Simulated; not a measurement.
# NH2O (doublet): the correlation ladder at distance N1–O2 = 2.482 Å, cc-pVDZ

Aim: climb from Hartree-Fock through coupled cluster and multireference methods for NH2O (doublet) at one geometry and basis, and see what each rung misses.

Program: an electronic-structure code, Gaussian basis. Level of theory: cc-pVDZ, core rule «outside noble gas», up to 2 orbitals frozen. These are calculated values, not measurements.

The runs, in order: UHF; CCSD(T) on ROHF; CCSD(T) on UHF; BCCD(T) on ROHF; CISD; CCSDT(Q) on ROHF; CCSDT(Q) on UHF; CASSCF and MRCISD+Q, 3 electrons in 3 orbitals; CASSCF and NEVPT2, 3 electrons in 3 orbitals; CASSCF and MRCISD+Q, 13 electrons in 10 orbitals; CASSCF and NEVPT2, 13 electrons in 10 orbitals.

32 further runs of the same task are left out: 3 for a known fault of the program, 1 for a mislabelled method, 22 that didn't finish, 6 set aside as unsound or not needed.

### 1 What is computed

The geometry derives from a PBE0/def2-TZVP stationary point (not a proven minimum). One bond is set to the value named and the two fragments are kept rigid.

4 atoms, charge 0, spin multiplicity 2.

Atoms are counted from 1 here; the program's logs count them from 0.

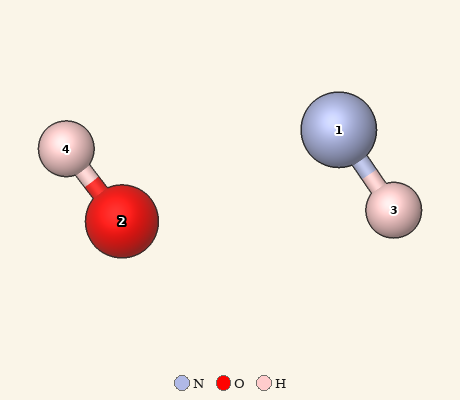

The structure; nitrogen light blue, oxygen red, hydrogen pink; atoms are numbered from 1 in the order of the file.

In the tables R marks a restricted open-shell determinant and U an unrestricted one; 'pair' is the active space of 3 electrons in 3 orbitals; 'valence' is the active space of 13 electrons in 10 orbitals; energies count from the table's Hartree-Fock row.

### 2 UHF

in.yaml reads:

```yaml
crystal:
  periodic: [false, false, false]
  atoms:
    - {symbol: N, position_ang: [0.000000, -0.320856, 1.279862]}
    - {symbol: O, position_ang: [0.000000, 0.278560, -1.128669]}
    - {symbol: H, position_ang: [0.000000, 0.607379, 1.716850]}
    - {symbol: H, position_ang: [0.000000, -0.570338, -1.586504]}
basis:
  gaussian: {orbitals: cc-pVDZ}
magnetization: {spin_polarized: true, initial_magnetization: 1}
hamiltonian: {xc: hf}
output: {orbitals: {seedname: orbitals}}
```

Command:

```sh
$ dft run in.yaml --threads 1 --pin off --events-out ev --progress --plain --max-ram 2393MiB
```

Standard output:

```text
Functional definition: HF
  name "HF"
  cite "Fock, Z. Phys. 61, 126 (1930) doi:10.1007/BF01340294"
  parent pbe
  exchange = exact_x
  correlation = 0
357 factors; integrals over basis functions are off by at most 1.5e-3 eV
mean field evaluation 1: about -3536.2687 eV, gradient 3.4e1 eV
mean field evaluation 2: about -3536.2961 eV, gradient 3.4e1 eV
mean field evaluation 4: about -3541.6729 eV, gradient 9.0e0 eV
mean field evaluation 8: about -3542.7482 eV, gradient 3.0e0 eV
mean field evaluation 16: about -3547.3330 eV, gradient 1.3e-1 eV
mean field evaluation 32: about -3547.3414 eV, gradient 7.9e-5 eV
mean field evaluation 64: about -3547.1223 eV, gradient 6.7e-1 eV
mean field evaluation 96: about -3546.4669 eV, gradient 2.6e-1 eV
mean field evaluation 128: about -3539.2251 eV, gradient 1.6e1 eV
mean field evaluation 160: about -3544.3880 eV, gradient 3.9e0 eV
mean field evaluation 192: about -3542.1668 eV, gradient 1.4e0 eV
mean field evaluation 224: about -3546.2356 eV, gradient 7.8e-1 eV
mean field evaluation 256: about -3547.1280 eV, gradient 3.0e-4 eV
mean field evaluation 288: about -3542.6846 eV, gradient 2.6e-3 eV
mean field -3547.34138704 eV, -130.3623914993 hartree, gradient 1.2e-5 eV, S^2 1.740613; 8 other end points of the search recorded, 0 dependent functions left out
reference -3547.34138704 eV, -130.3623914993 hartree; 9, 8 occupied and 29, 30 virtual orbitals, 357 factors
Total energy: -3547.34138704 eV, -130.3623914993 hartree
```

Wall time 0.54 s (1 thread of Intel Xeon 6975P-C, shared host).

From the report: ⟨S²⟩ of the determinant 1.741 (pure doublet: 0.75). The determinant is far from a pure spin state, so its energy mixes those of several spin states (harmless only where they are near-degenerate, as at dissociation).

### 3 CCSD(T) on ROHF

Changes to in.yaml since step 2:

```diff
@@ -9,4 +9,4 @@
   gaussian: {orbitals: cc-pVDZ}
-magnetization: {spin_polarized: true, initial_magnetization: 1}
-hamiltonian: {xc: hf}
-output: {orbitals: {seedname: orbitals}}
+magnetization: {spin_polarized: false, initial_magnetization: 1}
+correlation: {method: ccsd_t, electrons: outside_noble_gas}
+output: {forces: true}
```

Launched as before.

Standard output, cut to the lines that bear on the results:

```text
Functional definition: HF
  name "HF"
  cite "Fock, Z. Phys. 61, 126 (1930) doi:10.1007/BF01340294"
  parent pbe
[...]
357 factors; integrals over basis functions are off by at most 1.5e-3 eV
[...]
mean field -3544.42943027 eV, -130.2553790620 hartree, gradient 1.4e-6 eV, S^2 0.750000; 20 other end points of the search recorded, 0 dependent functions left out
[...]
determinant -3544.42943027 eV, -130.2553790620 hartree, with singles and doubles -3553.08012195 eV, -130.5732861174 hartree
determinant -3544.30992519 eV, -130.2509873311 hartree, with singles and doubles -3552.94417018 eV, -130.5682899821 hartree
determinant -3544.12692977 eV, -130.2442623736 hartree, with singles and doubles -3552.80859748 eV, -130.5633077772 hartree
determinant -3543.73439110 eV, -130.2298368435 hartree, with singles and doubles -3552.39722742 eV, -130.5481902064 hartree
[...]
reference -3542.57637089 eV, -130.1872803857 hartree; 7, 6 occupied and 29, 30 virtual orbitals, 357 factors
second order -10.64264756 eV of doubles, -0.08572563 eV of singles
cycle   1  -12.44260286 eV  change   -2.6e-6 eV  update   2.5e-6
[...]
cycle   7  -12.44260801 eV  change    2.9e-7 eV  update   2.7e-7
perturbative correction -0.27920564 eV, -0.0102606179 hartree
WARN: these amplitudes may be one of several solutions (largest doubles amplitude 0.20, level shift 7.82 eV)
[...]
Total energy: -3555.29818453 eV, -130.6547984140 hartree
Atom 0 at     0.000000    -0.320856     1.279862 Å, force    -0.000000    -1.197190    -0.889326 eV/Å
Atom 1 at     0.000000     0.278560    -1.128669 Å, force     0.000000     0.871605     0.717851 eV/Å
Atom 2 at     0.000000     0.607379     1.716850 Å, force    -0.000000     1.126051     0.254478 eV/Å
Atom 3 at     0.000000    -0.570338    -1.586504 Å, force     0.000000    -0.800466    -0.083003 eV/Å
Dipole moment:    -0.000000    -0.014018    -0.010861 e Å
```

It took 7.5 s on 1 thread of Intel Xeon 6975P-C, shared host.

From the report: correlation -12.7218 eV; T1 0.186; largest double amplitude 0.20. The report flags that the cluster equations may have other roots.

### 4 CCSD(T) on UHF

Changes to in.yaml since step 3:

```diff
@@ -9,3 +9,3 @@
   gaussian: {orbitals: cc-pVDZ}
-magnetization: {spin_polarized: false, initial_magnetization: 1}
+magnetization: {spin_polarized: true, initial_magnetization: 1}
 correlation: {method: ccsd_t, electrons: outside_noble_gas}
```

The command is unchanged.

Standard output, cut to the lines that bear on the results:

```text
Functional definition: HF
  name "HF"
  cite "Fock, Z. Phys. 61, 126 (1930) doi:10.1007/BF01340294"
  parent pbe
[...]
357 factors; integrals over basis functions are off by at most 1.5e-3 eV
[...]
mean field -3547.34138704 eV, -130.3623914993 hartree, gradient 3.2e-6 eV, S^2 1.740613; 24 other end points of the search recorded, 0 dependent functions left out
determinant -3547.34138704 eV, -130.3623914993 hartree, with singles and doubles -3555.22176517 eV, -130.6519900541 hartree
determinant -3547.12808176 eV, -130.3545526751 hartree, with singles and doubles -3554.97779903 eV, -130.6430244640 hartree
determinant -3546.46828972 eV, -130.3303057646 hartree, with singles and doubles -3554.59531801 eV, -130.6289685456 hartree
determinant -3546.26907148 eV, -130.3229846294 hartree, with singles and doubles -3554.38681794 eV, -130.6213063092 hartree
[...]
2 core orbitals not correlated: weight in the atoms' cores, before any rotation towards them, 1.000 or more for the frozen orbitals, at most 0.000 for the correlated occupied ones
reference -3547.34138704 eV, -130.3623914993 hartree; 7, 6 occupied and 29, 30 virtual orbitals, 357 factors
second order -6.94060787 eV of doubles, -0.00000000 eV of singles
cycle   1  -7.88639832 eV  change   -2.2e-6 eV  update   3.3e-6
[...]
cycle  10  -7.88639694 eV  change    1.0e-7 eV  update   1.1e-7
perturbative correction -0.10472196 eV, -0.0038484610 hartree
[...]
Total energy: -3555.33250594 eV, -130.6560597022 hartree
Atom 0 at     0.000000    -0.320856     1.279862 Å, force     0.000000    -1.162944    -0.648065 eV/Å
Atom 1 at     0.000000     0.278560    -1.128669 Å, force    -0.000000     0.840879     0.492577 eV/Å
Atom 2 at     0.000000     0.607379     1.716850 Å, force    -0.000000     1.079631     0.306947 eV/Å
Atom 3 at     0.000000    -0.570338    -1.586504 Å, force     0.000000    -0.757566    -0.151459 eV/Å
Dipole moment:     0.000000    -0.015167    -0.005556 e Å
```

Wall time 7.5 s (1 thread of Intel Xeon 6975P-C, shared host).

From the report: ⟨S²⟩ of the determinant 1.741 (pure doublet: 0.75); correlation -7.9911 eV; T1 0.013; largest double amplitude 0.04. The determinant is far from a pure spin state, so its energy mixes those of several spin states (harmless only where they are near-degenerate, as at dissociation).

### 5 BCCD(T) on ROHF

Changes to in.yaml since step 4:

```diff
@@ -9,4 +9,3 @@
   gaussian: {orbitals: cc-pVDZ}
-magnetization: {spin_polarized: true, initial_magnetization: 1}
-correlation: {method: ccsd_t, electrons: outside_noble_gas}
-output: {forces: true}
+magnetization: {spin_polarized: false, initial_magnetization: 1}
+correlation: {method: bccd_t, electrons: outside_noble_gas}
```

The command is unchanged.

Standard output, cut to the lines that bear on the results:

```text
Functional definition: HF
  name "HF"
  cite "Fock, Z. Phys. 61, 126 (1930) doi:10.1007/BF01340294"
  parent pbe
[...]
357 factors; integrals over basis functions are off by at most 1.5e-3 eV
[...]
mean field -3544.42943027 eV, -130.2553790620 hartree, gradient 1.4e-6 eV, S^2 0.750000; 20 other end points of the search recorded, 0 dependent functions left out
[...]
determinant -3544.42943027 eV, -130.2553790620 hartree, with singles and doubles -3553.08012195 eV, -130.5732861174 hartree
determinant -3544.30992519 eV, -130.2509873311 hartree, with singles and doubles -3552.94417018 eV, -130.5682899821 hartree
determinant -3544.12692977 eV, -130.2442623736 hartree, with singles and doubles -3552.80859748 eV, -130.5633077772 hartree
determinant -3543.73439110 eV, -130.2298368435 hartree, with singles and doubles -3552.39722742 eV, -130.5481902064 hartree
[...]
determinant -3541.71072752 eV, -130.1554685785 hartree, with singles and doubles -3554.24774729 eV, -130.6161955573 hartree
determinant -3541.71072752 eV, -130.1554685785 hartree, with singles and doubles -3555.03069653 eV, -130.6449684110 hartree
unrestricted determinant -3547.34138704 eV, -130.3623914993 hartree, S^2 1.7406
2 core orbitals not correlated: weight in the atoms' cores, before any rotation towards them, 1.000 or more for the frozen orbitals, at most 0.000 for the correlated occupied ones
reference -3542.57637089 eV, -130.1872803857 hartree; 7, 6 occupied and 29, 30 virtual orbitals, 357 factors
second order -10.64264756 eV of doubles, -0.08572563 eV of singles
cycle   1  -12.76894466 eV  change   -3.3e-1 eV  update   1.0e-1
[...]
cycle  24  -12.64152219 eV  change    2.7e-6 eV  update   1.6e-6
perturbative correction -0.11285110 eV, -0.0041472013 hartree
WARN: these amplitudes may be one of several solutions (largest doubles amplitude 0.05, level shift 7.82 eV)
Total energy: -3555.33074418 eV, -130.6559949588 hartree
```

It took 6.5 s on 1 thread of Intel Xeon 6975P-C, shared host.

From the report: correlation -12.7544 eV; largest double amplitude 0.05. The report flags that the cluster equations may have other roots.

### 6 CISD

Changes to in.yaml since step 5:

```diff
@@ -10,2 +10,2 @@
 magnetization: {spin_polarized: false, initial_magnetization: 1}
-correlation: {method: bccd_t, electrons: outside_noble_gas}
+correlation: {active_space: {ras: {orbitals: [6, 1, 29], electrons: 13, max_holes: 2, max_particles: 2}, fixed_orbitals: true}}
```

The command is unchanged.

Standard output, cut to the lines that bear on the results:

```text
Functional definition: HF
  name "HF"
  cite "Fock, Z. Phys. 61, 126 (1930) doi:10.1007/BF01340294"
  parent pbe
[...]
357 factors; integrals over basis functions are off by at most 1.5e-3 eV
[...]
mean field -3544.42943027 eV, -130.2553790620 hartree, gradient 1.4e-6 eV, S^2 0.750000; 19 other end points of the search recorded, 0 dependent functions left out
reference -3544.42943027 eV, -130.2553790620 hartree; 9, 8 occupied and 29, 30 virtual orbitals, 357 factors
state -3552.41682024 eV, -130.5489102292 hartree
Total energy: -3552.41682024 eV, -130.5489102292 hartree
```

Wall time 3.5 s (1 thread of Intel Xeon 6975P-C, shared host).

From the report: 41,743 determinants.

### 7 CCSDT(Q) on ROHF

Changes to in.yaml since step 6:

```diff
@@ -10,2 +10,2 @@
 magnetization: {spin_polarized: false, initial_magnetization: 1}
-correlation: {active_space: {ras: {orbitals: [6, 1, 29], electrons: 13, max_holes: 2, max_particles: 2}, fixed_orbitals: true}}
+correlation: {method: ccsdt_q, electrons: outside_noble_gas}
```

Launched as before.

Standard output, cut to the lines that bear on the results:

```text
Functional definition: HF
  name "HF"
  cite "Fock, Z. Phys. 61, 126 (1930) doi:10.1007/BF01340294"
  parent pbe
[...]
640 factors; integrals over basis functions are off by at most 1.7e-7 eV
[...]
mean field -3544.42946551 eV, -130.2553803571 hartree, gradient 1.3e-6 eV, S^2 0.750000; 20 other end points of the search recorded, 0 dependent functions left out
[...]
determinant -3544.42946551 eV, -130.2553803571 hartree, with singles and doubles -3553.08015736 eV, -130.5732874186 hartree
determinant -3544.30996059 eV, -130.2509886319 hartree, with singles and doubles -3552.94420414 eV, -130.5682912299 hartree
determinant -3544.12697858 eV, -130.2442641671 hartree, with singles and doubles -3552.80864256 eV, -130.5633094339 hartree
determinant -3543.73445661 eV, -130.2298392510 hartree, with singles and doubles -3552.39728228 eV, -130.5481922224 hartree
[...]
determinant -3541.71073913 eV, -130.1554690052 hartree, with singles and doubles -3554.24776080 eV, -130.6161960537 hartree
determinant -3541.71073913 eV, -130.1554690052 hartree, with singles and doubles -3555.03073625 eV, -130.6449698710 hartree
unrestricted determinant -3547.34142067 eV, -130.3623927351 hartree, S^2 1.7406
2 core orbitals not correlated: weight in the atoms' cores, before any rotation towards them, 1.000 or more for the frozen orbitals, at most 0.000 for the correlated occupied ones
reference -3542.57637524 eV, -130.1872805456 hartree; 7, 6 occupied and 29, 30 virtual orbitals, 640 factors
second order -10.64270174 eV of doubles, -0.08572561 eV of singles
cycle   1  -12.44263580 eV  change    2.6e-7 eV  update   3.8e-2
[...]
cycle  48  -12.80571701 eV  change   -1.4e-7 eV  update   2.2e-7
perturbative correction -0.09463447 eV, -0.0034777526 hartree
WARN: these amplitudes may be one of several solutions (largest doubles amplitude 0.59, level shift 7.82 eV)
Total energy: -3555.47672673 eV, -130.6613597185 hartree
```

Run time: 65 s. Hardware: 1 thread of Intel Xeon 6975P-C, shared host; peak memory 0.83 GiB.

From the report: correlation -12.9004 eV; T1 0.084; largest double amplitude 0.59. The report flags that the cluster equations may have other roots.

### 8 CCSDT(Q) on UHF

Changes to in.yaml since step 7:

```diff
@@ -9,3 +9,3 @@
   gaussian: {orbitals: cc-pVDZ}
-magnetization: {spin_polarized: false, initial_magnetization: 1}
+magnetization: {spin_polarized: true, initial_magnetization: 1}
 correlation: {method: ccsdt_q, electrons: outside_noble_gas}
```

Launched as before.

Standard output, cut to the lines that bear on the results:

```text
Functional definition: HF
  name "HF"
  cite "Fock, Z. Phys. 61, 126 (1930) doi:10.1007/BF01340294"
  parent pbe
[...]
640 factors; integrals over basis functions are off by at most 1.7e-7 eV
[...]
mean field -3547.34142067 eV, -130.3623927351 hartree, gradient 3.2e-6 eV, S^2 1.740613; 24 other end points of the search recorded, 0 dependent functions left out
determinant -3547.34142067 eV, -130.3623927351 hartree, with singles and doubles -3555.22179395 eV, -130.6519911117 hartree
determinant -3547.12813063 eV, -130.3545544707 hartree, with singles and doubles -3554.97784548 eV, -130.6430261708 hartree
determinant -3546.46832487 eV, -130.3303070563 hartree, with singles and doubles -3554.59534588 eV, -130.6289695700 hartree
determinant -3546.26912033 eV, -130.3229864247 hartree, with singles and doubles -3554.38686175 eV, -130.6213079194 hartree
[...]
determinant -3547.34142067 eV, -130.3623927351 hartree, with singles and doubles -3555.22781113 eV, -130.6522122392 hartree
determinant -3547.12813063 eV, -130.3545544707 hartree, with singles and doubles -3554.97862016 eV, -130.6430546397 hartree
determinant -3542.68462682 eV, -130.1912587176 hartree, with singles and doubles -3554.17382949 eV, -130.6134791284 hartree
2 core orbitals not correlated: weight in the atoms' cores, before any rotation towards them, 1.000 or more for the frozen orbitals, at most 0.000 for the correlated occupied ones
reference -3547.34142067 eV, -130.3623927351 hartree; 7, 6 occupied and 29, 30 virtual orbitals, 640 factors
second order -6.94062555 eV of doubles, -0.00000000 eV of singles
cycle   1  -7.62613437 eV  change   -6.9e-1 eV  update   5.3e-2
[...]
cycle  65  -8.06374470 eV  change    2.2e-7 eV  update   3.8e-7
perturbative correction -0.03037143 eV, -0.0011161296 hartree
Total energy: -3555.43553681 eV, -130.6598460169 hartree
```

Run time: 38 s. Hardware: 1 thread of Intel Xeon 6975P-C, shared host; peak memory 0.41 GiB.

From the report: ⟨S²⟩ of the determinant 1.741 (pure doublet: 0.75); correlation -8.0941 eV; T1 0.029; largest double amplitude 0.29. The determinant is far from a pure spin state, so its energy mixes those of several spin states (harmless only where they are near-degenerate, as at dissociation).

### 9 CASSCF and MRCISD+Q, 3 electrons in 3 orbitals

Changes to in.yaml since step 8:

```diff
@@ -9,3 +9,3 @@
   gaussian: {orbitals: cc-pVDZ}
-magnetization: {spin_polarized: true, initial_magnetization: 1}
-correlation: {method: ccsdt_q, electrons: outside_noble_gas}
+magnetization: {spin_polarized: false, initial_magnetization: 1}
+correlation: {method: fic_mrcisd_q, electrons: outside_noble_gas, active_space: {window: {electrons: 3, orbitals: 3}}}
```

Launched as before.

Standard output, cut to the lines that bear on the results:

```text
Functional definition: HF
  name "HF"
  cite "Fock, Z. Phys. 61, 126 (1930) doi:10.1007/BF01340294"
  parent pbe
[...]
357 factors; integrals over basis functions are off by at most 1.5e-3 eV
[...]
mean field -3544.42943027 eV, -130.2553790620 hartree, gradient 1.4e-6 eV, S^2 0.750000; 19 other end points of the search recorded, 0 dependent functions left out
reference -3544.42943027 eV, -130.2553790620 hartree; 9, 8 occupied and 29, 30 virtual orbitals, 357 factors
state -3547.14423845 eV, -130.3551464223 hartree
contracted CI cycle   1: correlation 0.00000000 eV, 0.0000000000 hartree, residual 2.91e1 eV
contracted CI cycle   2: correlation -7.52439403 eV, -0.2765163803 hartree, residual 3.09e0 eV
contracted CI cycle   3: correlation -7.63214528 eV, -0.2804761656 hartree, residual 6.72e-1 eV
contracted CI cycle   4: correlation -7.63762008 eV, -0.2806773609 hartree, residual 1.79e-1 eV
contracted CI cycle   5: correlation -7.63802798 eV, -0.2806923509 hartree, residual 4.99e-2 eV
contracted CI cycle   6: correlation -7.63806246 eV, -0.2806936182 hartree, residual 1.84e-2 eV
contracted CI cycle   7: correlation -7.63806872 eV, -0.2806938481 hartree, residual 8.69e-3 eV
contracted CI cycle   8: correlation -7.63807014 eV, -0.2806939004 hartree, residual 4.19e-3 eV
contracted CI cycle   9: correlation -7.63807040 eV, -0.2806939100 hartree, residual 1.89e-3 eV
contracted CI cycle  10: correlation -7.63807046 eV, -0.2806939122 hartree, residual 9.50e-4 eV
state -3547.14423845 eV, -130.3551464223 hartree; corrected -3555.39805843 eV, -130.6584687119 hartree
Total energy: -3555.39805843 eV, -130.6584687119 hartree
```

Wall time 2.7 s (1 thread of Intel Xeon 6975P-C, shared host).

From the report: 5 determinants; active occupations 1.28, 1.00, 0.72.

### 10 CASSCF and NEVPT2, 3 electrons in 3 orbitals

Changes to in.yaml since step 9:

```diff
@@ -10,2 +10,2 @@
 magnetization: {spin_polarized: false, initial_magnetization: 1}
-correlation: {method: fic_mrcisd_q, electrons: outside_noble_gas, active_space: {window: {electrons: 3, orbitals: 3}}}
+correlation: {method: sc_nevpt2, electrons: outside_noble_gas, active_space: {window: {electrons: 3, orbitals: 3}}}
```

The command is unchanged.

Standard output, cut to the lines that bear on the results:

```text
Functional definition: HF
  name "HF"
  cite "Fock, Z. Phys. 61, 126 (1930) doi:10.1007/BF01340294"
  parent pbe
[...]
357 factors; integrals over basis functions are off by at most 1.5e-3 eV
[...]
mean field -3544.42943027 eV, -130.2553790620 hartree, gradient 1.4e-6 eV, S^2 0.750000; 19 other end points of the search recorded, 0 dependent functions left out
reference -3544.42943027 eV, -130.2553790620 hartree; 9, 8 occupied and 29, 30 virtual orbitals, 357 factors
state -3547.14423845 eV, -130.3551464223 hartree
state -3547.14423845 eV, -130.3551464223 hartree; corrected -3554.42397935 eV, -130.6226719660 hartree
Total energy: -3554.42397935 eV, -130.6226719660 hartree
```

Run time: 1.4 s. Hardware: 1 thread of Intel Xeon 6975P-C, shared host.

From the report: 5 determinants; active occupations 1.28, 1.00, 0.72.

[end of part 1 of 2]
